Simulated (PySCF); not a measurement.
# B2PLYP/STO-6G run of CO2 (carbon dioxide)

What is the vertical ionisation energy of CO2 (carbon dioxide) at B2PLYP/STO-6G? The job is set up through a Python script.

The results are computed with PySCF 2.14.0.

8 further runs of the same task are left out: 8 set aside as unsound or not needed.

**1. The system as given**

CO2: 3 atoms, total charge 0, spin state singlet. As SMILES, `O=C=O`. Geometry: relaxed at GFN2-xTB.

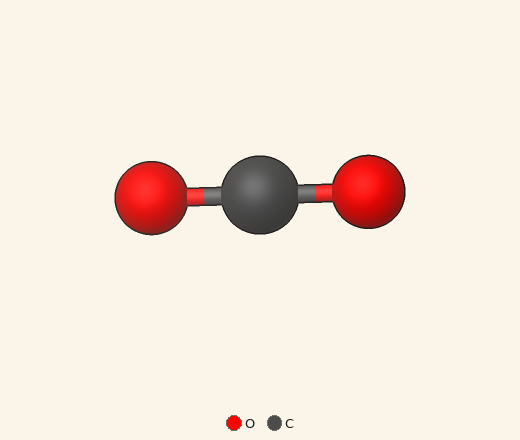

Viewed from a chosen angle; oxygen red, carbon dark grey.

**2. The energy at B2PLYP/STO-6G**

Input file run.py:

```python
# O=C=O
from pyscf import gto, dft, mp

system = gto.Mole()
system.atom = '''
O      0.694229    -2.039940     0.164803
C      0.000321     0.000170     0.000189
O     -0.694550     2.039770    -0.164973
'''
system.basis = 'sto-6g'
system.max_memory = 1860
system.spin = 0
system.verbose = 4
system.unit = 'bohr'
system.charge = 0
system.build()

ks = dft.RKS(system)
ks.xc = '0.53*HF + 0.47*B88, 0.73*LYP'
ks.conv_tol = 1e-10
ks.grids.level = 5
ks.kernel()
if not ks.converged:
    ks = ks.newton().run(ks.mo_coeff, ks.mo_occ)

pt = mp.MP2(ks, frozen=3).run()
e_tot = ks.e_tot + 0.27 * pt.e_corr
print('PT2 part  %.8f' % (0.27 * pt.e_corr))
print('E = %.10f Eh' % e_tot)
```

On the command line:

```
$ OMP_NUM_THREADS=1 python run.py
```

The program printed:

```text
PySCF version 2.14.0

[INPUT] num. atoms = 3
[INPUT] num. electrons = 22
[INPUT] charge = 0
[INPUT] spin (= nelec alpha-beta = 2S) = 0
[INPUT] symmetry False subgroup None
[INPUT] Mole.unit = bohr
[INPUT] Symbol           X                Y                Z      unit          X                Y                Z       unit  Magmom
[INPUT]  1 O      0.367370165960  -1.079489759644   0.087209991891 AA    0.694229000000  -2.039940000000   0.164803000000 Bohr   0.0
[INPUT]  2 C      0.000169865885   0.000089960126   0.000100014493 AA    0.000321000000   0.000170000000   0.000189000000 Bohr   0.0
[INPUT]  3 O     -0.367540031844   1.079399799518  -0.087299952017 AA   -0.694550000000   2.039770000000  -0.164973000000 Bohr   0.0

nuclear repulsion = 59.2289675044755
number of shells = 9
number of NR pGTOs = 90
number of NR cGTOs = 15
basis = sto-6g
ecp = {}

******** <class 'pyscf.dft.rks.RKS'> ********
method = RKS
initial guess = minao
damping factor = 0
level_shift factor = 0
DIIS = <class 'pyscf.scf.diis.CDIIS'>
diis_start_cycle = 1
diis_space = 8
diis_damp = 0
SCF conv_tol = 1e-10
SCF conv_tol_grad = None
SCF max_cycles = 50
direct_scf = True
direct_scf_tol = 1e-13
XC library pyscf.dft.libxc version 7.0.0
    S. Lehtola, C. Steigemann, M. J.T. Oliveira, and M. A.L. Marques.,  SoftwareX 7, 1–5 (2018)
XC functionals = 0.53*HF + 0.47*B88, 0.73*LYP
    A. D. Becke.,  Phys. Rev. A 38, 3098 (1988)
    C. Lee, W. Yang, and R. G. Parr.,  Phys. Rev. B 37, 785 (1988)
    B. Miehlich, A. Savin, H. Stoll, and H. Preuss.,  Chem. Phys. Lett. 157, 200 (1989)
radial grids:
    Treutler-Ahlrichs [JCP 102, 346 (1995); DOI:10.1063/1.469408] (M4) radial grids

becke partition: Becke, JCP 88, 2547 (1988); DOI:10.1063/1.454033
pruning grids: <function nwchem_prune>
grids dens level: 5
symmetrized grids: False
atomic radii adjust function: <function treutler_atomic_radii_adjust>
small_rho_cutoff = 0
Set gradient conv threshold to 1e-05
Initial guess from minao.
tot grids = 128936
init E= -188.301759645217
  HOMO = -0.384812709910102  LUMO = 0.152033328928061  gap/eV = 14.60832
cycle= 1 E= -187.284018412186  delta_E= 1.02  |g|= 0.782  |ddm|= 2.83
  HOMO = -0.246411140738403  LUMO = 0.18192188926658  gap/eV = 11.65554
cycle= 2 E= -187.322599690519  delta_E= -0.0386  |g|= 0.723  |ddm|= 1.63
  HOMO = -0.317762769834842  LUMO = 0.208942523532059  gap/eV = 14.33238
cycle= 3 E= -187.460343737629  delta_E= -0.138  |g|= 0.00972  |ddm|= 0.776
  HOMO = -0.317657520564394  LUMO = 0.213505474592715  gap/eV = 14.45368
cycle= 4 E= -187.460391083482  delta_E= -4.73e-05  |g|= 0.0019  |ddm|= 0.0238
  HOMO = -0.31745334788744  LUMO = 0.213120310114219  gap/eV = 14.43764
cycle= 5 E= -187.460392314412  delta_E= -1.23e-06  |g|= 0.000768  |ddm|= 0.0046
  HOMO = -0.317470069026009  LUMO = 0.213115806374555  gap/eV = 14.43798
cycle= 6 E= -187.460392411124  delta_E= -9.67e-08  |g|= 0.0005  |ddm|= 0.00134
  HOMO = -0.317488794279347  LUMO = 0.213119144036787  gap/eV = 14.43858
cycle= 7 E= -187.460392480759  delta_E= -6.96e-08  |g|= 8.27e-06  |ddm|= 0.000577
  HOMO = -0.317489622211856  LUMO = 0.213121343057387  gap/eV = 14.43866
cycle= 8 E= -187.460392480775  delta_E= -1.58e-11  |g|= 7.2e-08  |ddm|= 9.58e-06
  HOMO = -0.317489548816298  LUMO = 0.213121238676567  gap/eV = 14.43865
Extra cycle  E= -187.460392480775  delta_E= 1.42e-13  |g|= 4.13e-08  |ddm|= 1e-07
converged SCF energy = -187.460392480775

******** <class 'pyscf.mp.mp2.RMP2'> ********
nocc = 8, nmo = 12
frozen orbitals 3
E(RMP2) = -187.735541519985  E_corr = -0.275149039210261
E(SCS-RMP2) = -187.724688667685  E_corr = -0.264296186909582
E_corr(same-spin) = -0.076018454010843
E_corr(oppo-spin) = -0.199130585199418
PT2 part  -0.07429024
E = -187.5346827214 Eh
```

It took 1.8 s on 1 thread of Arm Neoverse V2, shared host; peak memory 0.18 GiB.

**3. The doublet cation, same level**

Input file calc.py:

```python
from pyscf import gto, dft, mp

mol = gto.M(
    atom='''
O      0.694229    -2.039940     0.164803
C      0.000321     0.000170     0.000189
O     -0.694550     2.039770    -0.164973
''',
    unit='bohr',
    charge=1,
    max_memory=1860,
    spin=1,
    verbose=4,
    basis='sto-6g',
)

mf = dft.UKS(mol)
mf.xc = '0.53*HF + 0.47*B88, 0.73*LYP'
mf.grids.level = 5
mf.conv_tol = 1e-10
mf.kernel()
if not mf.converged:
    mf = mf.newton().run(mf.mo_coeff, mf.mo_occ)

pt = mp.MP2(mf, frozen=3).run()
etot = mf.e_tot + 0.27 * pt.e_corr
print('PT2 part  %.8f' % (0.27 * pt.e_corr))
print('E = %.10f Eh' % etot)
```

On the command line:

```
$ OMP_NUM_THREADS=1 python calc.py
```

The program printed:

```text
PySCF version 2.14.0

[INPUT] num. atoms = 3
[INPUT] num. electrons = 21
[INPUT] charge = 1
[INPUT] spin (= nelec alpha-beta = 2S) = 1
[INPUT] symmetry False subgroup None
[INPUT] Mole.unit = bohr
[INPUT] Symbol           X                Y                Z      unit          X                Y                Z       unit  Magmom
[INPUT]  1 O      0.367370165960  -1.079489759644   0.087209991891 AA    0.694229000000  -2.039940000000   0.164803000000 Bohr   0.0
[INPUT]  2 C      0.000169865885   0.000089960126   0.000100014493 AA    0.000321000000   0.000170000000   0.000189000000 Bohr   0.0
[INPUT]  3 O     -0.367540031844   1.079399799518  -0.087299952017 AA   -0.694550000000   2.039770000000  -0.164973000000 Bohr   0.0

nuclear repulsion = 59.2289675044755
number of shells = 9
number of NR pGTOs = 90
number of NR cGTOs = 15
basis = sto-6g
ecp = {}

[... 35 lines left out ...]
WARN: beta  nocc = 10  HOMO -0.384812717680002 >= LUMO -0.384812709910102
[... 1 line left out ...]
WARN: HOMO -0.384812709910103 >= LUMO -0.384812709910102
[... 42 lines left out ...]
converged SCF energy = -187.056779320926  <S^2> = 0.832996  2S+1 = 2.0813419
[... 1 line left out ...]
******** <class 'pyscf.mp.ump2.UMP2'> ********
nocc = (np.int64(8), np.int64(7)), nmo = (12, 12)
frozen orbitals 3
E(UMP2) = -187.280745593379  E_corr = -0.223966272452946
E(SCS-UMP2) = -187.272155320427  E_corr = -0.215375999501526
E_corr(same-spin) = -0.0615963778177028
E_corr(oppo-spin) = -0.162369894635244
PT2 part  -0.06047089
E = -187.1172502145 Eh
```

Run time: 2.9 s. Hardware: 1 thread of Arm Neoverse V2, shared host; peak memory 0.18 GiB.

**4. Summary of results**

At B2PLYP/STO-6G, 3 core orbitals frozen:

| quantity | value |
| --- | --- |
| singlet CO2: total energy | -187.53468 Eh |
| singlet CO2: dipole moment (SCF part) | 0.00 D |
| singlet CO2: HOMO energy (SCF part's orbitals) | -8.64 eV |
| singlet CO2: LUMO energy (SCF part's orbitals) | 5.80 eV |
| singlet CO2: HOMO–LUMO gap (SCF part's orbitals) | 14.44 eV |
| doublet cation: total energy | -187.11725 Eh |
| doublet cation: HOMO energy (SCF part's orbitals) (highest over α and β) | -21.14 eV |
| doublet cation: LUMO energy (SCF part's orbitals) (lowest over α and β) | -13.27 eV |
| doublet cation: ⟨S²⟩ | 0.833 |
| vertical ionisation energy (to the doublet cation) | 11.359 eV |

**Reading.** Removing an electron at fixed nuclei costs 11.36 eV (262 kcal/mol). −ε(HOMO) before ionisation, 8.64 eV, is 2.72 eV below this ionisation energy. In a minimal basis such a difference can be off by several eV, whatever the method. Mulliken charges (singlet CO2) run from -0.21 on O1 to +0.43 on C2; they depend strongly on the basis. Mulliken charges (doublet cation) run from +0.16 on O3 to +0.68 on C2.
